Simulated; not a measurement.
# SiPNH (doublet): wB97M-V, B2PLYP, RPA-PBE over vertical spin and charge gaps and displaced geometries, cc-pVDZ

How well do these functionals follow the top wave-function level for SiPNH (doublet) over vertical spin and charge gaps and displaced geometries?

The runs use an electronic-structure code, Gaussian basis; cc-pVDZ, all electrons in the functionals, frozen cores in the correlation of double hybrids and RPA.

To be run: wB97M-V, B2PLYP, RPA-PBE, at charge 0, doublet; charge 0, quartet; charge 1, singlet; charge 1, triplet; displaced geometry v1; displaced geometry v2.

27 further runs of the same task are left out: 2 for a known fault of the program, 11 that didn't finish, 14 set aside as unsound or not needed. Runs told in other sessions of the task aren't counted.

**1. The geometry**

The geometry is a PBE0/def2-TZVP stationary point (not a proven minimum).

4 atoms, charge 0, spin multiplicity 2.

Atoms are counted from 1 here; the program's logs count them from 0.

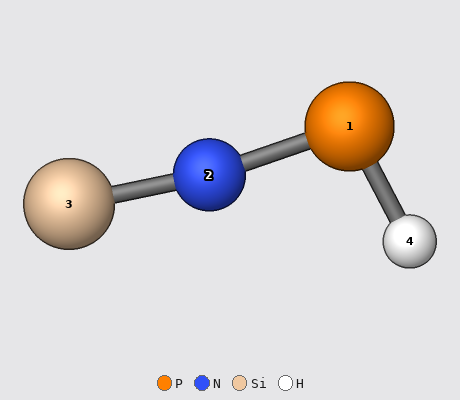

The geometry (phosphorus orange, nitrogen blue, silicon light orange, hydrogen white); atoms are numbered from 1 in the order of the file.

Geometry (Å):

| atom | x (Å) | y (Å) | z (Å) |
| --- | --- | --- | --- |
| P1 | 0.0000 | -0.0877 | 1.5208 |
| N2 | 0.0000 | 0.0680 | -0.1090 |
| Si3 | 0.0000 | 0.0159 | -1.6896 |
| H4 | 0.0000 | 1.3054 | 1.8631 |

No dispersion term is added; wB97M-V holds VV10 nonlocal correlation.

The geometry shown and the zero of energy belong to the point charge 0, doublet. The yardstick, UCCSDT(Q), and other wave-function levels (R restricted, U unrestricted, valence and pair active spaces) come from earlier runs.

**2. wB97M-V, charge 0, doublet**

in.yaml reads:

```yaml
crystal:
  periodic: [false, false, false]
  atoms:
    - {symbol: P, position_ang: [0.000000, -0.087651, 1.520772]}
    - {symbol: N, position_ang: [0.000000, 0.068024, -0.109044]}
    - {symbol: Si, position_ang: [0.000000, 0.015891, -1.689645]}
    - {symbol: H, position_ang: [0.000000, 1.305416, 1.863064]}
basis:
  gaussian: {orbitals: cc-pVDZ}
magnetization: {spin_polarized: true, initial_magnetization: 1}
hamiltonian: {xc: {name: wB97M-V}}
output: {forces: true, orbitals: {seedname: orbitals}}
```

Launch:

```sh
> dft run in.yaml --threads 1 --pin off --events-out ev --progress --plain --max-ram 2393MiB
```

Log (excerpt; [...] marks lines left out):

```text
Functional definition: wB97M-V
  name "wB97M-V"
  cite "Mardirossian & Head-Gordon, J. Chem. Phys. 144, 214110 (2016) doi:10.1063/1.4952647"
  cite "Becke, J. Chem. Phys. 107, 8554 (1997) doi:10.1063/1.475007"
  cite "Vydrov & Van Voorhis, J. Chem. Phys. 133, 244103 (2010) doi:10.1063/1.3521275"
  # Of w^i u^j: cxij and so on, Table III.
[...]
  gx(w, u) = 1 - cx + cx01*u + cx10*w
  gss(w, u) = css00 + css04*u^4 + css10*w + css20*w^2 + css43*w^4*u^3
  gos(w, u) = cos00 + cos10*w + (cos20 + cos21*u)*w^2 + (cos60 + cos61*u)*w^6
[...]
      + integral(e_c_pw_mod_opposite_spin*gos(b97_w_opposite, b97_u_opposite)) + vv10(b, c)
556 factors; integrals over basis functions are off by at most 1.4e-3 eV
164 factors; integrals over basis functions are off by at most 1.4e-5 eV
[...]
mean field -18669.80182092 eV, -686.1025620725 hartree, gradient 7.4e-5 eV, S^2 0.760560; 0 other end points of the search recorded, 0 dependent functions left out
[...]
reference -18669.80185410 eV, -686.1025632919 hartree; 19, 18 occupied and 36, 37 virtual orbitals, 556 factors
Total energy: -18669.80185410 eV, -686.1025632919 hartree
Atom 0 at     0.000000    -0.087651     1.520772 Å, force    -0.000000    -0.314030     1.174834 eV/Å
Atom 1 at     0.000000     0.068024    -0.109044 Å, force     0.000000     0.123762    -0.552033 eV/Å
Atom 2 at     0.000000     0.015891    -1.689645 Å, force    -0.000000    -0.004443    -0.645777 eV/Å
Atom 3 at     0.000000     1.305416     1.863064 Å, force     0.000000     0.194711     0.022976 eV/Å
Dipole moment:    -0.000000     0.070950    -0.277851 e Å
```

It took 13 s on 1 thread of Arm Neoverse V1, shared host.

From the report: ⟨S²⟩ of the determinant 0.761 (pure doublet: 0.75).

**3. wB97M-V, charge 0, quartet**

in.yaml, as its differences from that of step 2:

```diff
@@ -9,4 +9,4 @@
   gaussian: {orbitals: cc-pVDZ}
-magnetization: {spin_polarized: true, initial_magnetization: 1}
+magnetization: {spin_polarized: true, initial_magnetization: 3}
 hamiltonian: {xc: {name: wB97M-V}}
-output: {forces: true, orbitals: {seedname: orbitals}}
+output: {orbitals: {seedname: orbitals}}
```

The command is unchanged.

Log (excerpt; [...] marks lines left out):

```text
Functional definition: wB97M-V
  name "wB97M-V"
  cite "Mardirossian & Head-Gordon, J. Chem. Phys. 144, 214110 (2016) doi:10.1063/1.4952647"
  cite "Becke, J. Chem. Phys. 107, 8554 (1997) doi:10.1063/1.475007"
  cite "Vydrov & Van Voorhis, J. Chem. Phys. 133, 244103 (2010) doi:10.1063/1.3521275"
  # Of w^i u^j: cxij and so on, Table III.
[...]
  gx(w, u) = 1 - cx + cx01*u + cx10*w
  gss(w, u) = css00 + css04*u^4 + css10*w + css20*w^2 + css43*w^4*u^3
  gos(w, u) = cos00 + cos10*w + (cos20 + cos21*u)*w^2 + (cos60 + cos61*u)*w^6
[...]
      + integral(e_c_pw_mod_opposite_spin*gos(b97_w_opposite, b97_u_opposite)) + vv10(b, c)
556 factors; integrals over basis functions are off by at most 1.4e-3 eV
164 factors; integrals over basis functions are off by at most 1.4e-5 eV
[...]
mean field -18666.03947505 eV, -685.9642984120 hartree, gradient 9.8e-6 eV, S^2 3.758482; 3 other end points of the search recorded, 0 dependent functions left out
reference -18666.03950645 eV, -685.9642995661 hartree; 20, 17 occupied and 35, 38 virtual orbitals, 556 factors
Total energy: -18666.03950645 eV, -685.9642995661 hartree
```

Run time: 19 s. Hardware: 1 thread of Arm Neoverse V1, shared host.

From the report: ⟨S²⟩ of the determinant 3.758 (pure quartet: 3.75).

From charge 0, doublet: +363.0 kJ/mol.

**4. wB97M-V, charge 1, singlet**

in.yaml, as its differences from that of step 3:

```diff
@@ -9,3 +9,4 @@
   gaussian: {orbitals: cc-pVDZ}
-magnetization: {spin_polarized: true, initial_magnetization: 3}
+total_charge: 1
+magnetization: {spin_polarized: true, initial_magnetization: 0}
 hamiltonian: {xc: {name: wB97M-V}}
```

The command is unchanged.

Log (excerpt; [...] marks lines left out):

```text
Functional definition: wB97M-V
  name "wB97M-V"
  cite "Mardirossian & Head-Gordon, J. Chem. Phys. 144, 214110 (2016) doi:10.1063/1.4952647"
  cite "Becke, J. Chem. Phys. 107, 8554 (1997) doi:10.1063/1.475007"
  cite "Vydrov & Van Voorhis, J. Chem. Phys. 133, 244103 (2010) doi:10.1063/1.3521275"
  # Of w^i u^j: cxij and so on, Table III.
[...]
  gx(w, u) = 1 - cx + cx01*u + cx10*w
  gss(w, u) = css00 + css04*u^4 + css10*w + css20*w^2 + css43*w^4*u^3
  gos(w, u) = cos00 + cos10*w + (cos20 + cos21*u)*w^2 + (cos60 + cos61*u)*w^6
[...]
      + integral(e_c_pw_mod_opposite_spin*gos(b97_w_opposite, b97_u_opposite)) + vv10(b, c)
556 factors; integrals over basis functions are off by at most 1.4e-3 eV
164 factors; integrals over basis functions are off by at most 1.4e-5 eV
[...]
mean field -18662.39963867 eV, -685.8305368924 hartree, gradient 3.2e-5 eV, S^2 0.000000; 1 other end points of the search recorded, 0 dependent functions left out
reference -18662.39967375 eV, -685.8305381815 hartree; 18, 18 occupied and 37, 37 virtual orbitals, 556 factors
Total energy: -18662.39967375 eV, -685.8305381815 hartree
```

Run time: 10 s. Hardware: 1 thread of Arm Neoverse V1, shared host.

From the report: ⟨S²⟩ of the determinant 0.000 (pure singlet: 0.00).

From charge 0, doublet: +714.2 kJ/mol.

**5. wB97M-V, charge 1, triplet**

in.yaml, as its differences from that of step 4:

```diff
@@ -10,3 +10,3 @@
 total_charge: 1
-magnetization: {spin_polarized: true, initial_magnetization: 0}
+magnetization: {spin_polarized: true, initial_magnetization: 2}
 hamiltonian: {xc: {name: wB97M-V}}
```

The command is unchanged.

Log (excerpt; [...] marks lines left out):

```text
Functional definition: wB97M-V
  name "wB97M-V"
  cite "Mardirossian & Head-Gordon, J. Chem. Phys. 144, 214110 (2016) doi:10.1063/1.4952647"
  cite "Becke, J. Chem. Phys. 107, 8554 (1997) doi:10.1063/1.475007"
  cite "Vydrov & Van Voorhis, J. Chem. Phys. 133, 244103 (2010) doi:10.1063/1.3521275"
  # Of w^i u^j: cxij and so on, Table III.
[...]
  gx(w, u) = 1 - cx + cx01*u + cx10*w
  gss(w, u) = css00 + css04*u^4 + css10*w + css20*w^2 + css43*w^4*u^3
  gos(w, u) = cos00 + cos10*w + (cos20 + cos21*u)*w^2 + (cos60 + cos61*u)*w^6
[...]
      + integral(e_c_pw_mod_opposite_spin*gos(b97_w_opposite, b97_u_opposite)) + vv10(b, c)
556 factors; integrals over basis functions are off by at most 1.4e-3 eV
164 factors; integrals over basis functions are off by at most 1.4e-5 eV
[...]
mean field -18660.72377923 eV, -685.7689501939 hartree, gradient 6.4e-5 eV, S^2 2.007033; 0 other end points of the search recorded, 0 dependent functions left out
reference -18660.72381353 eV, -685.7689514544 hartree; 19, 17 occupied and 36, 38 virtual orbitals, 556 factors
Total energy: -18660.72381353 eV, -685.7689514544 hartree
```

Run time: 12 s. Hardware: 1 thread of Arm Neoverse V1, shared host.

From the report: ⟨S²⟩ of the determinant 2.007 (pure triplet: 2.00).

From charge 0, doublet: +875.9 kJ/mol.

**6. wB97M-V, displaced geometry v1**

in.yaml reads:

```yaml
crystal:
  periodic: [false, false, false]
  atoms:
    - {symbol: P, position_ang: [-0.016955, -0.100698, 1.543593]}
    - {symbol: N, position_ang: [-0.017788, 0.038834, -0.097377]}
    - {symbol: Si, position_ang: [0.030176, 0.046011, -1.720591]}
    - {symbol: H, position_ang: [-0.072601, 1.272722, 1.861921]}
basis:
  gaussian: {orbitals: cc-pVDZ}
magnetization: {spin_polarized: true, initial_magnetization: 1}
hamiltonian: {xc: {name: wB97M-V}}
output: {forces: true, orbitals: {seedname: orbitals}}
```

Launched as before.

Log (excerpt; [...] marks lines left out):

```text
Functional definition: wB97M-V
  name "wB97M-V"
  cite "Mardirossian & Head-Gordon, J. Chem. Phys. 144, 214110 (2016) doi:10.1063/1.4952647"
  cite "Becke, J. Chem. Phys. 107, 8554 (1997) doi:10.1063/1.475007"
  cite "Vydrov & Van Voorhis, J. Chem. Phys. 133, 244103 (2010) doi:10.1063/1.3521275"
  # Of w^i u^j: cxij and so on, Table III.
[...]
  gx(w, u) = 1 - cx + cx01*u + cx10*w
  gss(w, u) = css00 + css04*u^4 + css10*w + css20*w^2 + css43*w^4*u^3
  gos(w, u) = cos00 + cos10*w + (cos20 + cos21*u)*w^2 + (cos60 + cos61*u)*w^6
[...]
      + integral(e_c_pw_mod_opposite_spin*gos(b97_w_opposite, b97_u_opposite)) + vv10(b, c)
557 factors; integrals over basis functions are off by at most 1.3e-3 eV
164 factors; integrals over basis functions are off by at most 1.3e-5 eV
[...]
mean field -18669.78473508 eV, -686.1019341795 hartree, gradient 3.3e-5 eV, S^2 0.763246; 0 other end points of the search recorded, 0 dependent functions left out
[...]
reference -18669.78476828 eV, -686.1019353996 hartree; 19, 18 occupied and 36, 37 virtual orbitals, 557 factors
Total energy: -18669.78476828 eV, -686.1019353996 hartree
Atom 0 at    -0.016955    -0.100698     1.543593 Å, force     0.008722    -0.794664     0.566971 eV/Å
Atom 1 at    -0.017788     0.038834    -0.097377 Å, force     0.084207     0.142405    -1.973031 eV/Å
Atom 2 at     0.030176     0.046011    -1.720591 Å, force    -0.061975    -0.033483     1.273248 eV/Å
Atom 3 at    -0.072601     1.272722     1.861921 Å, force    -0.030954     0.685742     0.132812 eV/Å
Dipole moment:     0.009140     0.095570    -0.287305 e Å
```

Run time: 14 s. Hardware: 1 thread of Arm Neoverse V1, shared host.

From the report: ⟨S²⟩ of the determinant 0.763 (pure doublet: 0.75).

From charge 0, doublet: +1.6 kJ/mol.

**7. wB97M-V, displaced geometry v2**

in.yaml reads:

```yaml
crystal:
  periodic: [false, false, false]
  atoms:
    - {symbol: P, position_ang: [0.064708, -0.079036, 1.516991]}
    - {symbol: N, position_ang: [-0.100166, 0.085012, -0.101231]}
    - {symbol: Si, position_ang: [-0.023546, 0.000456, -1.690012]}
    - {symbol: H, position_ang: [0.059563, 1.234711, 1.880911]}
basis:
  gaussian: {orbitals: cc-pVDZ}
magnetization: {spin_polarized: true, initial_magnetization: 1}
hamiltonian: {xc: {name: wB97M-V}}
output: {forces: true, orbitals: {seedname: orbitals}}
```

Same command.

Log (excerpt; [...] marks lines left out):

```text
Functional definition: wB97M-V
  name "wB97M-V"
  cite "Mardirossian & Head-Gordon, J. Chem. Phys. 144, 214110 (2016) doi:10.1063/1.4952647"
  cite "Becke, J. Chem. Phys. 107, 8554 (1997) doi:10.1063/1.475007"
  cite "Vydrov & Van Voorhis, J. Chem. Phys. 133, 244103 (2010) doi:10.1063/1.3521275"
  # Of w^i u^j: cxij and so on, Table III.
[...]
  gx(w, u) = 1 - cx + cx01*u + cx10*w
  gss(w, u) = css00 + css04*u^4 + css10*w + css20*w^2 + css43*w^4*u^3
  gos(w, u) = cos00 + cos10*w + (cos20 + cos21*u)*w^2 + (cos60 + cos61*u)*w^6
[...]
      + integral(e_c_pw_mod_opposite_spin*gos(b97_w_opposite, b97_u_opposite)) + vv10(b, c)
556 factors; integrals over basis functions are off by at most 1.2e-3 eV
165 factors; integrals over basis functions are off by at most 1.3e-5 eV
[...]
mean field -18669.71088630 eV, -686.0992202868 hartree, gradient 8.7e-5 eV, S^2 0.761036; 0 other end points of the search recorded, 0 dependent functions left out
[...]
reference -18669.71091925 eV, -686.0992214980 hartree; 19, 18 occupied and 36, 37 virtual orbitals, 556 factors
Total energy: -18669.71091925 eV, -686.0992214980 hartree
Atom 0 at     0.064708    -0.079036     1.516991 Å, force     0.033330    -2.070841     0.914284 eV/Å
Atom 1 at    -0.100166     0.085012    -0.101231 Å, force     0.154543     0.180178    -1.165225 eV/Å
Atom 2 at    -0.023546     0.000456    -1.690012 Å, force    -0.145645     0.027301    -0.130016 eV/Å
Atom 3 at     0.059563     1.234711     1.880911 Å, force    -0.042228     1.863362     0.380957 eV/Å
Dipole moment:     0.032612     0.087308    -0.276283 e Å
```

Run time: 13 s. Hardware: 1 thread of Arm Neoverse V1, shared host.

From the report: ⟨S²⟩ of the determinant 0.761 (pure doublet: 0.75).

From charge 0, doublet: +8.8 kJ/mol.

**8. B2PLYP, charge 0, doublet**

in.yaml reads:

```yaml
crystal:
  periodic: [false, false, false]
  atoms:
    - {symbol: P, position_ang: [0.000000, -0.087651, 1.520772]}
    - {symbol: N, position_ang: [0.000000, 0.068024, -0.109044]}
    - {symbol: Si, position_ang: [0.000000, 0.015891, -1.689645]}
    - {symbol: H, position_ang: [0.000000, 1.305416, 1.863064]}
basis:
  gaussian: {orbitals: cc-pVDZ}
magnetization: {spin_polarized: true, initial_magnetization: 1}
hamiltonian: {xc: {name: B2PLYP}}
correlation: {electrons: outside_noble_gas}
```

The command is unchanged.

Log (excerpt; [...] marks lines left out):

```text
Functional definition: B2PLYP
  name "B2PLYP"
  cite "Grimme, J. Chem. Phys. 124, 034108 (2006) doi:10.1063/1.2148954"
  cite "Becke, Phys. Rev. A 38, 3098 (1988) doi:10.1103/PhysRevA.38.3098"
  cite "Lee, Yang & Parr, Phys. Rev. B 37, 785 (1988) doi:10.1103/PhysRevB.37.785"
[...]
556 factors; integrals over basis functions are off by at most 1.4e-3 eV
[...]
mean field -18659.65960081 eV, -685.7298423582 hartree, gradient 1.5e-6 eV, S^2 0.777540; 0 other end points of the search recorded, 0 dependent functions left out
11 core orbitals not correlated: weight in the atoms' cores, before any rotation towards them, 1.000 or more for the frozen orbitals, at most 0.000 for the correlated occupied ones
reference -18659.65973707 eV, -685.7298473656 hartree; 8, 7 occupied and 36, 37 virtual orbitals, 556 factors
second order -12.02977440 eV of doubles, -0.00000000 eV of singles
Total energy: -18662.90777616 eV, -685.8492106005 hartree
```

Wall time 3.1 s (1 thread of Arm Neoverse V1, shared host).

From the report: ⟨S²⟩ of the determinant 0.778 (pure doublet: 0.75).

**9. B2PLYP, charge 0, quartet**

in.yaml, as its differences from that of step 8:

```diff
@@ -9,3 +9,3 @@
   gaussian: {orbitals: cc-pVDZ}
-magnetization: {spin_polarized: true, initial_magnetization: 1}
+magnetization: {spin_polarized: true, initial_magnetization: 3}
 hamiltonian: {xc: {name: B2PLYP}}
```

Launched as before.

Log (excerpt; [...] marks lines left out):

```text
Functional definition: B2PLYP
  name "B2PLYP"
  cite "Grimme, J. Chem. Phys. 124, 034108 (2006) doi:10.1063/1.2148954"
  cite "Becke, Phys. Rev. A 38, 3098 (1988) doi:10.1103/PhysRevA.38.3098"
  cite "Lee, Yang & Parr, Phys. Rev. B 37, 785 (1988) doi:10.1103/PhysRevB.37.785"
[...]
556 factors; integrals over basis functions are off by at most 1.4e-3 eV
[...]
mean field -18656.38871800 eV, -685.6096396321 hartree, gradient 4.8e-6 eV, S^2 3.776898; 7 other end points of the search recorded, 0 dependent functions left out
11 core orbitals not correlated: weight in the atoms' cores, before any rotation towards them, 1.000 or more for the frozen orbitals, at most 0.000 for the correlated occupied ones
reference -18656.38884818 eV, -685.6096444159 hartree; 9, 6 occupied and 35, 38 virtual orbitals, 556 factors
second order -10.37936994 eV of doubles, -0.00000000 eV of singles
Total energy: -18659.19127806 eV, -685.7126318146 hartree
```

It took 7 s on 1 thread of Arm Neoverse V1, shared host.

From the report: ⟨S²⟩ of the determinant 3.777 (pure quartet: 3.75).

From charge 0, doublet: +358.6 kJ/mol.

**10. B2PLYP, charge 1, singlet**

in.yaml, as its differences from that of step 9:

```diff
@@ -9,3 +9,4 @@
   gaussian: {orbitals: cc-pVDZ}
-magnetization: {spin_polarized: true, initial_magnetization: 3}
+total_charge: 1
+magnetization: {spin_polarized: true, initial_magnetization: 0}
 hamiltonian: {xc: {name: B2PLYP}}
```

The command is unchanged.

Log (excerpt; [...] marks lines left out):

```text
Functional definition: B2PLYP
  name "B2PLYP"
  cite "Grimme, J. Chem. Phys. 124, 034108 (2006) doi:10.1063/1.2148954"
  cite "Becke, Phys. Rev. A 38, 3098 (1988) doi:10.1103/PhysRevA.38.3098"
  cite "Lee, Yang & Parr, Phys. Rev. B 37, 785 (1988) doi:10.1103/PhysRevB.37.785"
[...]
556 factors; integrals over basis functions are off by at most 1.4e-3 eV
[...]
mean field -18652.26231167 eV, -685.4579969965 hartree, gradient 6.6e-6 eV, S^2 0.000000; 4 other end points of the search recorded, 0 dependent functions left out
11 core orbitals not correlated: weight in the atoms' cores, before any rotation towards them, 1.000 or more for the frozen orbitals, at most 0.000 for the correlated occupied ones
reference -18652.26243853 eV, -685.4580016586 hartree; 7, 7 occupied and 37, 37 virtual orbitals, 556 factors
second order -11.51605006 eV of doubles, -0.00000000 eV of singles
Total energy: -18655.37177205 eV, -685.5722675577 hartree
```

Wall time 6.5 s (1 thread of Arm Neoverse V1, shared host).

From the report: ⟨S²⟩ of the determinant 0.000 (pure singlet: 0.00).

From charge 0, doublet: +727.1 kJ/mol.

**11. B2PLYP, charge 1, triplet**

in.yaml, as its differences from that of step 10:

```diff
@@ -10,3 +10,3 @@
 total_charge: 1
-magnetization: {spin_polarized: true, initial_magnetization: 0}
+magnetization: {spin_polarized: true, initial_magnetization: 2}
 hamiltonian: {xc: {name: B2PLYP}}
```

Same command.

Log (excerpt; [...] marks lines left out):

```text
Functional definition: B2PLYP
  name "B2PLYP"
  cite "Grimme, J. Chem. Phys. 124, 034108 (2006) doi:10.1063/1.2148954"
  cite "Becke, Phys. Rev. A 38, 3098 (1988) doi:10.1103/PhysRevA.38.3098"
  cite "Lee, Yang & Parr, Phys. Rev. B 37, 785 (1988) doi:10.1103/PhysRevB.37.785"
[...]
556 factors; integrals over basis functions are off by at most 1.4e-3 eV
[...]
mean field -18650.89282923 eV, -685.4076694450 hartree, gradient 6.4e-6 eV, S^2 2.015687; 2 other end points of the search recorded, 0 dependent functions left out
11 core orbitals not correlated: weight in the atoms' cores, before any rotation towards them, 1.000 or more for the frozen orbitals, at most 0.000 for the correlated occupied ones
reference -18650.89295984 eV, -685.4076742449 hartree; 8, 6 occupied and 36, 38 virtual orbitals, 556 factors
second order -11.02169888 eV of doubles, -0.00000000 eV of singles
Total energy: -18653.86881854 eV, -685.5170350349 hartree
```

It took 5.5 s on 1 thread of Arm Neoverse V1, shared host.

From the report: ⟨S²⟩ of the determinant 2.016 (pure triplet: 2.00).

From charge 0, doublet: +872.1 kJ/mol.

**12. B2PLYP, displaced geometry v1**

in.yaml reads:

```yaml
crystal:
  periodic: [false, false, false]
  atoms:
    - {symbol: P, position_ang: [-0.016955, -0.100698, 1.543593]}
    - {symbol: N, position_ang: [-0.017788, 0.038834, -0.097377]}
    - {symbol: Si, position_ang: [0.030176, 0.046011, -1.720591]}
    - {symbol: H, position_ang: [-0.072601, 1.272722, 1.861921]}
basis:
  gaussian: {orbitals: cc-pVDZ}
magnetization: {spin_polarized: true, initial_magnetization: 1}
hamiltonian: {xc: {name: B2PLYP}}
correlation: {electrons: outside_noble_gas}
```

Launched as before.

Log (excerpt; [...] marks lines left out):

```text
Functional definition: B2PLYP
  name "B2PLYP"
  cite "Grimme, J. Chem. Phys. 124, 034108 (2006) doi:10.1063/1.2148954"
  cite "Becke, Phys. Rev. A 38, 3098 (1988) doi:10.1103/PhysRevA.38.3098"
  cite "Lee, Yang & Parr, Phys. Rev. B 37, 785 (1988) doi:10.1103/PhysRevB.37.785"
[...]
557 factors; integrals over basis functions are off by at most 1.3e-3 eV
[...]
mean field -18659.62856514 eV, -685.7287018182 hartree, gradient 3.7e-6 eV, S^2 0.786419; 0 other end points of the search recorded, 0 dependent functions left out
11 core orbitals not correlated: weight in the atoms' cores, before any rotation towards them, 1.000 or more for the frozen orbitals, at most 0.000 for the correlated occupied ones
reference -18659.62870202 eV, -685.7287068486 hartree; 8, 7 occupied and 36, 37 virtual orbitals, 557 factors
second order -12.19115175 eV of doubles, -0.00000000 eV of singles
Total energy: -18662.92031299 eV, -685.8496713208 hartree
```

Run time: 3.1 s. Hardware: 1 thread of Arm Neoverse V1, shared host.

From the report: ⟨S²⟩ of the determinant 0.786 (pure doublet: 0.75).

From charge 0, doublet: -1.2 kJ/mol.

(Continued in part 2 of 2.)
